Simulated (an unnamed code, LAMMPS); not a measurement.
# A vacancy of In at several sites of In2O3 with crystalline order left by the classical run (100 atoms): runs compared

Aim: make a vacancy of In at several sites of In2O3 with crystalline order left by the classical run (100 atoms), relax each, and compare their energies.

Computed with the unnamed code: Kohn-Sham DFT, PBE, PAW (set soft_2), plane waves.

## (1) The cell as built

The cell holds 100 atoms: 40 In and 60 O. Cell: a = 11.142 Å, b = 11.142 Å, c = 11.142 Å, α = 90.0°, β = 90.0°, γ = 90.0°. 100 atoms (40 Sc, 60 O) placed at random at 3.63 g/cm³, melted at 5000 K for 10 ps at fixed volume with the Morse and Coulomb pair potential with partial charges (Pedone, Malavasi, Menziani, Cormack and Segre, J. Phys. Chem. B 110, 11780 (2006)). Quenched from 5000 K to 300 K at 20 K/ps and fixed volume, held 10 ps at zero pressure, then minimised at fixed cell. Then Sc was replaced by In and the cell scaled by 1.038 (the potential has no terms for the new elements, so the cell is a start for a DFT relaxation).

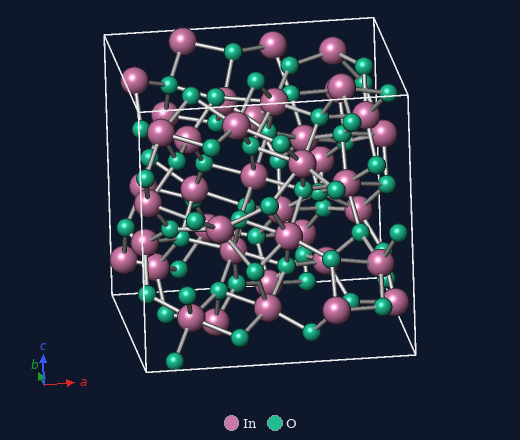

The cell as built. Bonds to atoms that aren't drawn are left out. Some periodic images of atoms are drawn too.

What the set-up can't give: The quench rate of 20 K/ps is many orders above laboratory rates, so the cell is likely richer in defects and strain than a real sample. The starting topology of bonds comes from the classical model, and needn't be the one that DFT or experiment would give. Only the Γ point is sampled, in a cell whose shortest periodic width is 11 Å.

## (2) The reference run

The reference is a single point at the end of the relaxation.

Every defect cell starts from the geometry of this run and is relaxed in the fixed cell.

Its input, with most atom lines left out:

```yaml
crystal:
  lattice:
    - [11.14182, 0.0, 0.0]
    - [0.0, 11.14182, 0.0]
    - [0.0, 0.0, 11.14182]
  atoms:
    - { symbol: In, position: [0.69912, 0.74202, 0.63724] }
    - { symbol: In, position: [0.87966, 0.7074, 0.33311] }
    - { symbol: In, position: [0.13953, 0.69786, 0.19121] }
    - { symbol: In, position: [0.99246, 0.44379, 0.07488] }
    - { symbol: In, position: [0.03638, 0.21006, 0.57677] }
    - { symbol: In, position: [0.79008, 0.22697, 0.97848] }
    - { symbol: In, position: [0.89872, 0.45033, 0.79708] }
    [... atom lines 8 to 100 left out ...]
kpoints:
  mp_grid: { grid: [1, 1, 1] }
hamiltonian:
  xc: pbe
scf:
  occupations: { method: gaussian, width: 0.025 }
output:
  forces: true
  stress: true
  populations: true
  dos:
    method: { smearing: { sigma: 0.1 } }
    de: 0.1
    projected: { site_lists: { In: [In], O: [O] } }
  eigenvalues: true
  write_density: true
  write_potential: true
  volumetric_format: npy
```

| Item | Value |
| --- | --- |
| free energy per atom | -2579.5534 eV/atom |
| r.m.s. force component | 0.00841 eV/Å |
| pressure | -1.814 GPa |

Filled and empty levels are parted by 0.435 eV (at Γ alone); a semilocal functional tends to put such gaps too low. In a disordered cell it changes from sample to sample, and tail or defect levels can set it.

## (3) The runs

Each row is one run, on 4 threads of Arm Neoverse V1, shared host. The free energy is the program's total, comparable only between runs with the same functional, potentials and atoms.

```tsv
run	atoms	outcome	ionic steps, all passes	free energy (eV)	time	host memory (GiB)
Single point at the start	100	converged	-	-257954.330	26 s	2.1
Relaxation	100	converged	6	-257955.339	1.9 min	2.1
Single point at the relaxed geometry	100	converged	-	-257955.339	44 s	2.1
Vacancy of In, site In9	99	converged	6	-252350.594	4.4 min	2.2
Vacancy of In, site In33	99	converged	8	-252350.091	5 min	2.2
Vacancy of In, site In4	99	converged	6	-252349.810	3.8 min	2.2
Vacancy of In, site In25	99	converged	22	-252349.859	14 min	2.2
Vacancy of In, site In19	99	converged	6	-252349.669	3.7 min	2.2
Vacancy of In, site In6	99	converged	8	-252349.541	6.2 min	2.2
```

The surroundings of site In9, the cheapest one, after relaxation: 10 atoms, nearest first, with positions taken from that point. Atoms keep their numbers of the cell before the removal, where the removed atom was number 9.

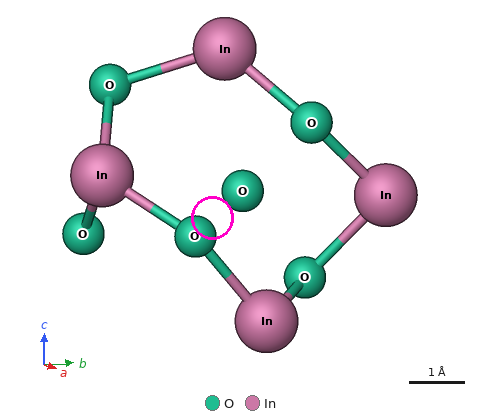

The atoms of the table, within 3.4 Å (arrows a, b, c point along x, y, z); some may hide others. A ring marks the centre wherever it is empty.

```tsv
atom	x	y	z	distance (Å)	bonds
O70	0.99	1.48	-1.04	2.06	3
O41	-1.84	1.12	0.24	2.17	3
O93	-0.33	-2.38	-0.25	2.42	3
O47	2.82	-1.17	0.03	3.06	4
O85	2.03	1.30	1.97	3.11	4
In30	2.71	0.23	-1.61	3.16	6
O96	0.03	-1.98	2.54	3.22	4
In29	1.60	-2.60	1.07	3.24	6
In27	1.78	2.80	0.53	3.36	6
In13	1.04	-0.08	3.27	3.43	6
```

The column of bonds counts only the pairs O-In within 2.77 Å; other neighbours, such as metal atoms beside each other in a compound, aren't counted, and periodic images can show an atom twice.

## (4) The sites compared

All these cells hold the same atoms, so their energies can be compared with no chemical potential.

```tsv
site	neighbours	mean distance (Å)	atoms within 6 Å	energy over the best site (eV)	before relaxation (eV)	gain on relaxing (eV)
In9	O4	2.10	64	0.00	0.00	1.36
In33	O6	2.27	63	0.50	0.95	1.81
In25	O6	2.22	63	0.74	0.82	1.44
In4	O6	2.23	62	0.78	0.74	1.32
In19	O6	2.25	62	0.93	0.80	1.23
In6	O5	2.20	63	1.05	0.89	1.20
```

Neighbours are those of the relaxed host within 2.68 Å (O-In); other pairs aren't counted.

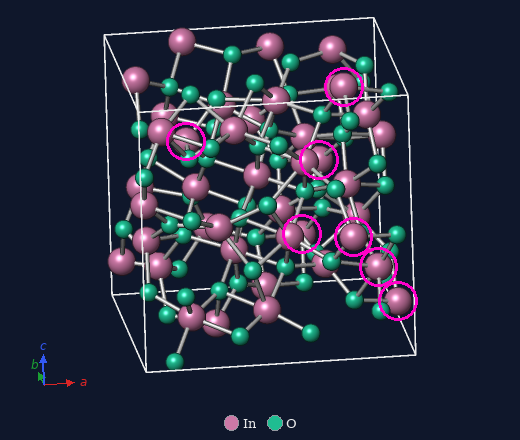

The relaxed cell with the tried sites ringed. Bonds to atoms that aren't drawn are left out. Some periodic images of atoms are drawn too.

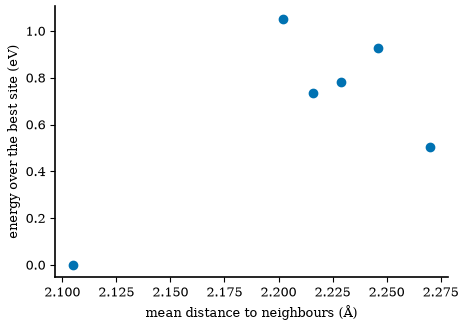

Site energy against the site's surroundings.

## (5) Findings

The cheapest site is In9 (4 neighbours, O4); the dearest, In6 (5 neighbours, O5), costs 1.1 eV more. By coordination the energies over the best site are 0.00 eV with 4 neighbours, 1.05 eV with 5 neighbours and 0.50 to 0.93 eV with 6 neighbours. Relaxation gains 1.2 to 1.8 eV and leaves the best site the same.

**Limits.** Defects are neutral and interact with their images. In a disordered cell the relaxation can also rearrange atoms far from the site. Only 6 of the 40 In sites were tried; unless symmetry makes the others alike to these, a cheaper one may exist. The change leaves an odd electron count, and these runs have no spin polarisation. The stress is far from hydrostatic: its diagonal is -1.3, -7.9, 3.8 GPa, compression counted positive. The pressure of -1.8 GPa says that the cell would shrink at this level of theory.

The DFT runs together took 40 min of wall time.

[Logs are printed without paths, hosts, clocks, repeated set-up lines and the standing remarks that a program may print on its own settings, such as how far it seeks lower states.]

[Hosts, paths, dates, database ids (printed as entryN), source tags and the programs' standing remarks are cut or masked in the printed files.]
